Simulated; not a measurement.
**H₂Cl+ (singlet): trial inputs and their diagnosis at distance Cl1–H2 = 2.891 Å**

3 inputs are run for H₂Cl+ (singlet) as typed; the log has to tell whether the result can be used and what must change.

The runs use an electronic-structure code, Gaussian basis; the settings change from run to run.

14 further runs of the same task are left out: 9 that didn't finish, 5 set aside as unsound or not needed. Runs told in other sessions of the task aren't counted.

## (1) The system

The geometry derives from a PBE0/def2-TZVP stationary point (not a proven minimum). One bond is set to the value named and the two fragments are kept rigid.

3 atoms, charge 1, spin multiplicity 1.

Atoms are counted from 1 here; the program's logs count them from 0.

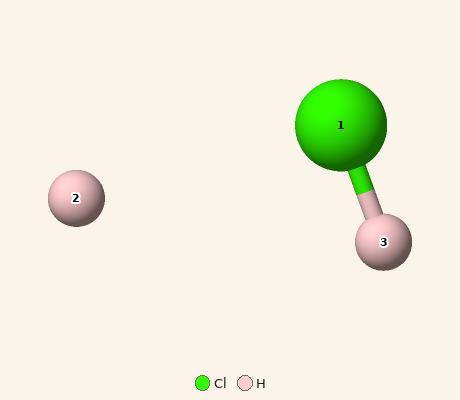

The geometry (chlorine green, hydrogen pink); atoms are numbered from 1 in the order of the file.

## (2) Input 1

Contents of in.yaml:

```yaml
crystal:
  periodic: [false, false, false]
  atoms:
    - {symbol: Cl, position_ang: [0.000000, -0.076671, 0.031241]}
    - {symbol: H, position_ang: [0.000000, 1.884588, -2.092751]}
    - {symbol: H, position_ang: [0.000000, 0.812230, 0.993897]}
basis:
  gaussian: {orbitals: 6-31G}
total_charge: 1
correlation: {method: fic_mrcisd_q_relaxed, electrons: outside_noble_gas, active_space: {window: {electrons: 4, orbitals: 5}}}
scf: {lower_state_search: light}
frozen_core: true
```

Launch:

```sh
$ dft run in.yaml --threads 1 --pin off --events-out ev --progress --plain --max-ram 2393MiB
```

Log:

```text
Error: YAML parse error: error: line 12 column 1: unknown field `frozen_core`, expected one of crystal, accuracy, basis, kpoints, hamiltonian, magnetization, projection, total_charge, correlation, batch, efield, external_charges, scf, relax, neb, saddle, md, ramp, phonons, dielectric, real_time, elastic, magnetic_configurations, gw, evaluate, workflow, output, checkpoint, execution
  --> <input>:12:1
   |
10 | correlation: {method: fic_mrcisd_q_relaxed, electrons: outside_no…
11 | scf: {lower_state_search: light}
12 | frozen_core: true
   | ^ unknown field `frozen_core`, expected one of crystal, accuracy, basis, kpoints, hamiltonian, magnetization, projection, total_charge, correlation, batch, efield, external_charges, scf, relax, neb, saddle, md, ramp, phonons, dielectric, real_time, elastic, magnetic_configurations, gw, evaluate, workflow, output, checkpoint, execution
```

It took 0.03 s on 1 thread of INTEL XEON PLATINUM 8581C at 2.10GHz, shared host.

What is wrong: The run was refused. The input holds a key that the program doesn't read here. To mend it, remove it or spell it as the reference does.

## (3) Input 2

Contents of in.yaml:

```yaml
crystal:
  periodic: [false, false, false]
  atoms:
    - {symbol: Cl, position_ang: [0.000000, -0.076671, 0.031241]}
    - {symbol: H, position_ang: [0.000000, 1.884588, -2.092751]}
    - {symbol: H, position_ang: [0.000000, 0.812230, 0.993897]}
basis:
  gaussian: {orbitals: "6-31G*"}
total_charge: 1
correlation: {active_space: {ras: {orbitals: [4, 0, 14], electrons: 28, max_holes: 2, max_particles: 2}, fixed_orbitals: true}}
```

Same command.

Log:

```text
Functional definition: HF
  name "HF"
  cite "Fock, Z. Phys. 61, 126 (1930) doi:10.1007/BF01340294"
  parent pbe
  exchange = exact_x
  correlation = 0
231 factors; integrals over basis functions are off by at most 7.4e-4 eV
mean field evaluation 1: about -12517.2987 eV, gradient 2.6e1 eV
mean field evaluation 2: about -12517.3012 eV, gradient 2.6e1 eV
mean field evaluation 4: about -12519.8433 eV, gradient 1.4e0 eV
mean field evaluation 8: about -12519.8638 eV, gradient 1.5e-4 eV
mean field -12519.86382367 eV, -460.0965092515 hartree, gradient 1.7e-6 eV, S^2 0.000000; 0 other end points of the search recorded, 0 dependent functions left out
reference -12519.86382367 eV, -460.0965092515 hartree; 9, 9 occupied and 14, 14 virtual orbitals, 231 factors
Error: 28 electrons in 18 orbitals form no window around the highest filled level of the reference
```

It took 0.09 s on 1 thread of INTEL XEON PLATINUM 8581C at 2.10GHz, shared host.

**Diagnosis.** The run stopped with an error. The electron count of the restricted space is wrong. To mend it, count the correlated electrons again.

## (4) Input 3

Contents of in.yaml:

```yaml
crystal:
  periodic: [false, false, false]
  atoms:
    - {symbol: Cl, position_ang: [0.300000, 2.184588, -2.092751]}
    - {symbol: H, position_ang: [0.000000, 1.884588, -2.092751]}
    - {symbol: H, position_ang: [0.000000, 0.812230, 0.993897]}
basis:
  gaussian: {orbitals: 6-31G}
total_charge: 1
correlation: {method: sc_nevpt2, electrons: outside_noble_gas, active_space: {window: {electrons: 2, orbitals: 2}, states: [{multiplicity: 1, weights: [1, 0.5, 1]}, {multiplicity: 3, weights: [1]}]}}
accuracy: high
scf: {lower_state_search: light}
```

Same command.

Log:

```text
Functional definition: HF
  name "HF"
  cite "Fock, Z. Phys. 61, 126 (1930) doi:10.1007/BF01340294"
  parent pbe
  exchange = exact_x
  correlation = 0
315 factors; integrals over basis functions are off by at most 3.7e-9 eV
mean field evaluation 1: about -12415.1645 eV, gradient 2.1e1 eV
mean field evaluation 2: about -12415.1793 eV, gradient 2.1e1 eV
mean field evaluation 4: about -12416.8915 eV, gradient 1.1e0 eV
mean field evaluation 8: about -12416.9128 eV, gradient 3.1e-3 eV
mean field -12416.91283996 eV, -456.3131303826 hartree, gradient 8.1e-9 eV, S^2 0.000000; 0 other end points of the search recorded, 0 dependent functions left out; unrestricted orbitals would lower it
reference -12416.91283996 eV, -456.3131303826 hartree; 9, 9 occupied and 8, 8 virtual orbitals, 315 factors
state -12417.20918211 eV, -456.3240207557 hartree
state -12415.20787035 eV, -456.2504739052 hartree
state -12397.08658129 eV, -455.5845288152 hartree
state -12417.20918211 eV, -456.3240207557 hartree; corrected -12418.17546073 eV, -456.3595308403 hartree
state -12415.20787035 eV, -456.2504739052 hartree; corrected -12417.38442484 eV, -456.3304608073 hartree
state -12397.08658129 eV, -455.5845288152 hartree; corrected -12399.66825037 eV, -455.6794034042 hartree
state -12416.95207369 eV, -456.3145721957 hartree
state -12416.95207369 eV, -456.3145721957 hartree; corrected -12417.87299467 eV, -456.3484154176 hartree
Total energy: -12412.68826234 eV, -456.1578800188 hartree
```

Run time: 0.21 s. Hardware: 1 thread of INTEL XEON PLATINUM 8581C at 2.10GHz, shared host.

What is wrong: The run converged, which proves nothing about the input. One atom lies on top of another. The shortest distance is 0.42 Å, against 1.31 Å in the geometry of step 1. Its energy belongs to another geometry. Fix: restore its position.

## (5) Summary

| input | level | ended | cause | time |
| --- | --- | --- | --- | --- |
| 1 | MRCISD+Q(relaxed)(4,5)/6-31G | refused | the input holds a key that the program doesn't read here | 0.03 s |
| 2 | CISD/6-31G* | stopped by an error | the electron count of the restricted space is wrong | 0.09 s |
| 3 | NEVPT2(2,2)/6-31G | converged | one atom lies on top of another | 0.21 s |

1 refused, 1 stopped by an error, 1 converged. The input that converges on a wrong geometry or spin is the dangerous one: no error points at it, so geometry and ⟨S²⟩ have to be checked.

Hardware used for the timed runs behind this: one thread of Intel Xeon Platinum 8581C. The machines were shared, and the program was a development build.
